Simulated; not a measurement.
# Charge state +2 of V_S in MgSc2S4 (Fd-3m), part 2 of 2

How does the lattice of MgSc2S4 (Fd-3m) respond to V_S at charge +2, and which states lie at the filling edge? The model is a cell of 56 host atoms with 1 S taken out.

Plane-wave PAW DFT, PBEsol; relaxation and single points of a defect supercell at fixed charge in a uniform background.

So far: Set-up; Relaxing the atoms, PBEsol.

**3. Single point**

Level of this step: plane-wave PAW DFT, PBEsol; single point of a charged defect supercell on the structure relaxed with PBEsol.

Defect states can disperse in a cell of this size, so the energy is taken again at a 2×2×2 shifted mesh, on the relaxed structure. This run also reports how far each state near the gap is spread.

The sampling is now a 2×2×2 shifted mesh.

qp2.point/input.yaml reads:

```yaml
crystal:
  checkpoint: "../qp2.relax.run"
  host: checkpoint
total_charge: 2
basis:
  ecutwfc: 420
  xc_grid: 2
hamiltonian:
  xc: pbesol
kpoints:
  mp_grid: { grid: [2, 2, 2], shift: [0.5, 0.5, 0.5] }
scf:
  occupations: { method: fermi_dirac, width: 0.01 }
  max_iter: 60
output:
  forces: true
  eigenvalues: true
  charged_corrections:
    epsilon: 6.61
    static_epsilon: 15.67
    defect_position: [0.383083, 0.616917, 0.616917]
  eigenstates: { localisation: true }
  populations: true
checkpoint:
  read: "../qp2.relax.run"
  write: "../qp2.point.run"
  compress: false
  write_wavefunctions: false
  write_every: 100000
```

Run with:

```console
$ dft run input.yaml --threads 4 --pin off --max-ram 7536MiB --backend cpu --events-out ev --progress --plain --runs-dir out
```

Numbers of over 12 decimals in the logs are rounded to 6 here.

The log of the run:

```text
[...]
crystal.checkpoint: the structure is that of <dir>, a `relax` run, at its step 14: its result, under pbesol at a charge of 2 e; 55 atoms read, 0 with a starting moment; crystal.structure_sha256 for this input is
[...]
Crystal: 55 atoms, lattice volume = 1184.527 Å³
Basis set: ecut = 420 eV, 23031 PW (Γ), exchange–correlation on 144×144×144 points (8 copies of the dense FFT grid, shifted against one another)
Bands: 275, of which v1, the nominal top of the filled ones, is band 220 counted from 1 (219 counted from 0)
Symmetry: 1 space group operations
[...]
k-points: 4 of 8 (time reversal used)
[...]
Stability of the state it starts from, as read at its close in the unpolarized treatment: not read negative (Ritz values of 1 − χ₀K, real part plus size of imaginary part, from 1.1 to 1.5, by its mixing steps under no symmetry)
[...]
iter 1 solved again at ethr=9.63e-7 eV; its pass at ethr=3.10e-3 eV (dr2=4.24e-3 eV) is discarded
[...]
SCF iter   7: F=-76623.367237 eV  HF=-76623.367237 eV  |F-HF|=4.22e-8  |Δ(HF+E_count)|=   1.53e-7  Δρ=1.20e-6  dr2=4.07e-8  ethr=2.27e-11  ⟨swp⟩=7.2  Hψ=3871  notcnv=0
SCF 1 converged in 7 iterations: F = -76623.367237 eV  dr2 = 4.07e-8
[...]
SCF converged after 7 iterations
Free energy (F): -76623.367237 eV
[...]
Internal energy: -76623.367237 eV  (E = F + TS)
E sigma→0 (E₀):  -76623.367237 eV
Fermi energy:    6.586019 eV
[...]
--- Forces (eV/Å), atoms counted from 1 ---
  atom   1  Mg    -0.01624987     0.00342239     0.00602049
  atom   2  Mg    -0.00374409    -0.00285082    -0.00288304
  [... 9 atoms left out ...]
  atom  12  Sc     0.04489920    -0.00211211    -0.00253748
  atom  13  Sc     0.00253685     0.01171918    -0.00021311
  [... 4 atoms left out ...]
  atom  18  Sc     0.00257518     0.00028886     0.01228038
  [... 9 atoms left out ...]
  atom  28  S      0.00767364    -0.00712478     0.00810875
  atom  29  S      0.00708761     0.00778491    -0.00744780
  [... 9 atoms left out ...]
  atom  39  S     -0.02157403    -0.00013176     0.00257483
  atom  40  S     -0.00752807    -0.01957242    -0.01962476
  [... 6 atoms left out ...]
  atom  47  S     -0.01074337    -0.00295444     0.00314873
  [... 1 atom left out ...]
  atom  49  S      0.00296283     0.00073664     0.00874299
  [... 4 atoms left out ...]
  atom  54  S     -0.02152020     0.00252043    -0.00025687
  [... 1 atom left out ...]
  max |Σ_I F_I| component: 1.18e-4 eV/Å
--- Charged-cell corrections in eV (Makov–Payne, q = +2.000 e, ε = 6.610 of the electrons, 15.670 with the ions) ---
[...]
E_corr1          = +1.168343  (monopole, q²α_M/2εL)
  F Makov-Payne    = n/a  (the rows are of the electrons' constant alone; dft place-levels tells what screens the charge)
[...]
--- Band table (eV) ---
[...]
[... further k-points left out ...]
--- Löwdin populations: 55 sites ---
  site symbol       q [e]
     0     Mg      8.5544
     1     Mg      8.5474
  [... 9 atoms left out ...]
    11     Sc     10.1456
    12     Sc     10.1474
  [... 4 atoms left out ...]
    17     Sc     10.1474
  [... 9 atoms left out ...]
    27      S      6.6780
    28      S      6.6780
  [... 9 atoms left out ...]
    38      S      6.6956
    39      S      6.6938
  [... 6 atoms left out ...]
    46      S      6.6783
  [... 1 atom left out ...]
    48      S      6.6780
  [... 4 atoms left out ...]
    53      S      6.6956
  [... 1 atom left out ...]
  spilling = 0.004902 (of n_electrons = 440.000000)
```

The job ended after 68 s (4 threads of Arm Neoverse V2, shared host; peak memory 5.2 GiB).

The column dr2 measures how far the density is from self-consistency, as an energy; F and HF (Harris–Foulkes) agree once it is small.

Under PBEsol at a 2×2×2 shifted mesh the largest force component on this structure is 0.04 eV/Å.

States next to the filling edge at the first k-point, on the run's own zero (eigenstates.tsv). The participation number counts the atoms that a state is spread over, of 55; bands count from 0.

```csv
spin,band,energy (eV),occupation,participation,largest share on,share
both,214,5.082,2.00,23.0,S25,0.10
both,215,5.221,2.00,34.9,S28,0.05
both,216,5.238,2.00,27.7,S30,0.09
both,217,5.343,2.00,28.6,S28,0.06
both,218,5.522,2.00,35.3,S41,0.04
both,219,5.566,2.00,29.9,S30,0.06
both,220,7.633,0.00,35.1,Sc9,0.05
both,221,7.672,0.00,26.9,Sc24,0.08
both,222,7.700,0.00,28.3,Sc14,0.07
both,223,7.863,0.00,28.1,Sc23,0.07
both,224,7.874,0.00,29.1,Sc12,0.07
```

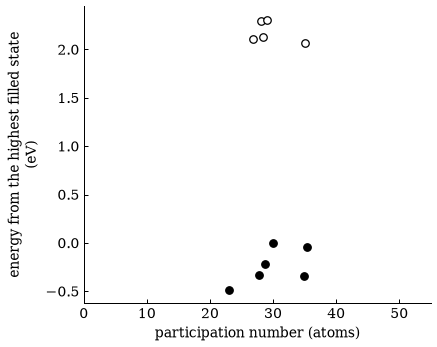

States next to the filling edge at the first k-point: energy against spread. Filled marks are occupied, open marks empty.

Under PBEsol at the first k-point of a 2×2×2 shifted mesh, the highest filled state is spread over 30 of 55 atoms, and the lowest empty one, 2.07 eV above it, is spread over 35 of 55 atoms.

Valence electrons by atom (Löwdin), nearest atoms first, with the excess over far atoms of the same element, which can also hold differences between inequivalent host sites (the log counts sites from 0):

```csv
atom,distance from the centre (Å),electrons,excess
Sc12,2.91,10.146,-0.016
Sc18,2.92,10.147,-0.014
Sc13,2.93,10.147,-0.014
S40,3.38,6.694,0.001
S39,3.38,6.696,0.003
S54,3.39,6.696,0.003
S29,3.75,6.678,-0.015
S28,3.75,6.678,-0.015
```

**4. A variation**

The first relaxation is repeated from another random start, with a change in its input.

qp2.try0/input.yaml reads:

```yaml
crystal:
  lattice:
    - [10.58071308, 0.0, 0.0]
    - [0.0, 10.58071308, 0.0]
    - [0.0, 0.0, 10.58071308]
  atoms:
    - { symbol: Mg, position: [0.0, 0.0, 0.0] }
    - { symbol: Mg, position: [0.0, 0.5, 0.5] }
[... 3 atom lines left out ...]
    - { symbol: Mg, position: [0.25, 0.75, 0.75] }
[... 5 atom lines left out ...]
    - { symbol: Sc, position: [0.625, 0.625, 0.625] }
    - { symbol: Sc, position: [0.375, 0.375, 0.625] }
[... 4 atom lines left out ...]
    - { symbol: Sc, position: [0.375, 0.625, 0.375] }
[... 9 atom lines left out ...]
    - { symbol: S, position: [0.36691722, 0.36691722, 0.86691722] }
    - { symbol: S, position: [0.36691722, 0.86691722, 0.36691722] }
[... 9 atom lines left out ...]
    - { symbol: S, position: [0.61691722, 0.61691722, 0.38308278] }
    - { symbol: S, position: [0.38308278, 0.38308278, 0.38308278] }
[... 3 atom lines left out ...]
    - { symbol: S, position: [0.13308278, 0.36691722, 0.63308278] }
[... 2 atom lines left out ...]
    - { symbol: S, position: [0.63308278, 0.86691722, 0.63308278] }
[... 3 atom lines left out ...]
    - { symbol: S, position: [0.63308278, 0.63308278, 0.86691722] }
[... 2 atom lines left out ...]
    - { symbol: S, position: [0.61691722, 0.38308278, 0.61691722] }
    - { symbol: S, position: [0.61691722, 0.88308278, 0.11691722] }
  host:
    repeats: [1, 1, 1]
    atoms:
      - { symbol: Mg, position: [0.0, 0.0, 0.0] }
      - { symbol: Mg, position: [0.0, 0.5, 0.5] }
      # ... 54 more atoms of the perfect host
total_charge: 2
basis:
  ecutwfc: 420
  xc_grid: 2
hamiltonian:
  xc: pbesol
kpoints:
  mp_grid: { grid: [1, 1, 1], shift: [0.25, 0.25, 0.25] }
scf:
  occupations: { method: fermi_dirac, width: 0.2 }
  max_iter: 60
output:
  forces: true
  charged_corrections:
    epsilon: 6.61
    static_epsilon: 15.67
    defect_position: [0.383083, 0.616917, 0.616917]
relax:
  f_tol: 0.02
  max_steps: 40
  random_displacement: { amplitude: 0.05, seed: 6459 }
```

The log of the run:

```text
[...]
band count auto-derived: 293 (N_el = 440.0; filled up to band 220; 275 by the electrons, moments and atoms)
[...]
Crystal: 55 atoms, lattice volume = 1184.527 Å³
Basis set: ecut = 420 eV, 23031 PW (Γ), exchange–correlation on 144×144×144 points (8 copies of the dense FFT grid, shifted against one another)
Bands: 293, of which v1, the nominal top of the filled ones, is band 220 counted from 1 (219 counted from 0)
Symmetry: 1 space group operations
k-points: 1
[...]
SCF iter   1: F=—  HF=-76621.910643 eV  |F-HF|=—  |Δ(HF+E_count)|=         —  Δρ=1.02e-2  dr2=3.39e0  ethr=1.77e-3  ⟨swp⟩=5.0  Hψ=1123  notcnv=0
[...]
SCF iter  10: F=-76621.134560 eV  HF=-76621.134565 eV  |F-HF|=4.89e-6  |Δ(HF+E_count)|=   3.40e-6  Δρ=1.66e-5  dr2=9.79e-6  ethr=2.27e-9  ⟨swp⟩=4.0  Hψ=747  notcnv=0
SCF 1 converged in 10 iterations: F = -76621.134560 eV  dr2 = 9.79e-6
[...]
relax step   1: F+E_penalty+E_count = -76621.13456040 eV  Δ(F+E_penalty+E_count) = +0.000e0 eV  max|allowed force component| = 2.021e0 eV/Å  Δτ_max = 0.0000 Å  (10 SCF iters, dr2 threshold 1.00e-5 eV, accepted)
[...]
relax step   2: F+E_penalty+E_count = -76622.37825090 eV  Δ(F+E_penalty+E_count) = -1.244e0 eV  max|allowed force component| = 8.305e-1 eV/Å  Δτ_max = 0.1948 Å  (6 SCF iters, dr2 threshold 1.00e-4 eV, accepted)
[...]
[... 9 atoms left out ...]
  atom  28  S     -0.00454102    -0.00071771     0.00242906
  [... 10 atoms left out ...]
  atom  39  S      0.00444498    -0.00061663    -0.00384192
  atom  40  S      0.00132618    -0.00305693    -0.00484974
  [... 6 atoms left out ...]
  atom  47  S      0.00078194     0.00198934     0.00319201
  [... 3 atoms left out ...]
  atom  51  S      0.00161944     0.00402111     0.00140600
  [... 2 atoms left out ...]
  atom  54  S      0.00520927    -0.00283887    -0.00123617
  [... 1 atom left out ...]
  max |Σ_I F_I| component: 1.14e-4 eV/Å
--- Charged-cell corrections in eV (Makov–Payne, q = +2.000 e, ε = 15.670) ---
[...]
E_corr1          = +0.492836  (monopole, q²α_M/2εL)
[...]
--- Band table (eV) ---
[...]
--- Relaxed structure (13 steps of the walk, 13 accepted, 0 SCFs on fresh bases) ---
  F+E_penalty+E_count = -76623.37725380 eV   max|allowed force component| = 1.104e-2 eV/Å
  atoms:
    - { symbol: Mg, position: [-0.011656, 0.011774, 0.011772] }
    - { symbol: Mg, position: [0.010620, 0.495292, 0.495280] }
[...]
- { symbol: Mg, position: [0.159477, 0.840152, 0.840146] }
[...]
- { symbol: Sc, position: [0.658297, 0.625376, 0.625362] }
    - { symbol: Sc, position: [0.375094, 0.340573, 0.625162] }
[...]
- { symbol: Sc, position: [0.375099, 0.625166, 0.340552] }
[...]
- { symbol: S, position: [0.367305, 0.361145, 0.861484] }
    [... 10 atoms left out ...]
    - { symbol: S, position: [0.609535, 0.621066, 0.390854] }
    - { symbol: S, position: [0.379226, 0.391298, 0.391306] }
    [... 6 atoms left out ...]
    - { symbol: S, position: [0.639147, 0.861984, 0.632902] }
    [... 3 atoms left out ...]
    - { symbol: S, position: [0.639139, 0.632908, 0.861974] }
    [... 2 atoms left out ...]
    - { symbol: S, position: [0.609527, 0.390857, 0.621062] }
    [... 1 atom left out ...]
[key lines of the parts left out:]
SCF converged after 7 iterations
Free energy (F): -76623.377254 eV
Fermi energy:    6.575762 eV
```

Elapsed: 2.7 min, on 4 threads; peak memory 2 GiB; 10 min of CPU time.

The run converged with other settings, drawn as a test and not checked for convergence; the results below rest on the first set.

What was changed: wide smearing.

Its energy stands 0.016 eV below that of the sound run, in free energy, which holds the smearing's entropy term.

From the caveats of place-levels on the PBEsol run of this state at a 2×2×2 shifted mesh, each cut to its opening words:

- charge +2: it parts from the run at its places by a charge that spreads by about 3.9 Å along one vector (1.8 Å or more is wide), by its potential at epsilon 6.61, taken [...]
- charge +2: the far atoms show a dipole or second moment of the defect's charge, for which the correction takes or leaves out 0.053 eV: further moments aren't read, and [...]

**5. Results**

```yaml
charge: +2
total_moment: none, the run has no spin polarisation
energy_gained_in_the_first_finished_relaxation_of_this_state_as_set_up: 2.52 eV, from the randomly displaced start
largest_displacement_from_the_ideal_sites: 1.65 Å
atoms_nearest_to_the_centre: Sc 2.91, Sc 2.92, Sc 2.93, S 3.38, S 3.38, S 3.39 Å
highest_filled_state_at_the_first_k_point: spread over 30 of 55 atoms
lowest_empty_state_at_the_first_k_point: 2.07 eV above it, spread over 35 of 55 atoms
```

**Reading.** At charge +2 the cell relaxes by 2.52 eV from its start (a figure that depends in part on that start) in its first finished relaxation; after the last one (PBEsol) atoms stand up to 1.65 Å from the ideal sites; at the first k-point the highest filled state is spread over 30 of 55 atoms and the lowest empty one lies 2.07 eV above it. place-levels (PBEsol) holds charge +2 at 0 μB, and puts (+2/+1) at 1.86 eV (no change of the lowest state) above the valence top, with a gap of 1.46 eV. The energy fell by 2.520 eV from the randomly displaced start; against the sites as typed, Mg6 ends farthest off, by 1.65 Å, once the mean shift is taken out. Against a neutral run at the same places, place-levels reads the difference in charge as wide (3.91 Å where it is widest against the cell, wide from 1.83 Å); the carrier so read can be that of either run. What this leaves open: PBEsol makes the gap too small and tends to spread out bound carriers.

[Logs are printed without paths, hosts, clocks, repeated set-up lines and the standing remarks that a program may print on its own settings, such as how far it seeks lower states.]

[Hosts, paths, dates, database ids (printed as entryN), source tags and the programs' standing remarks are cut or masked in the printed files.]

[A defect's name tells the site on which it was built; relaxed atoms can leave that site.]

[For some hosts the program warned that the k-mesh of the response run may be too coarse for force constants and the static dielectric constant; such warnings are not shown here.]
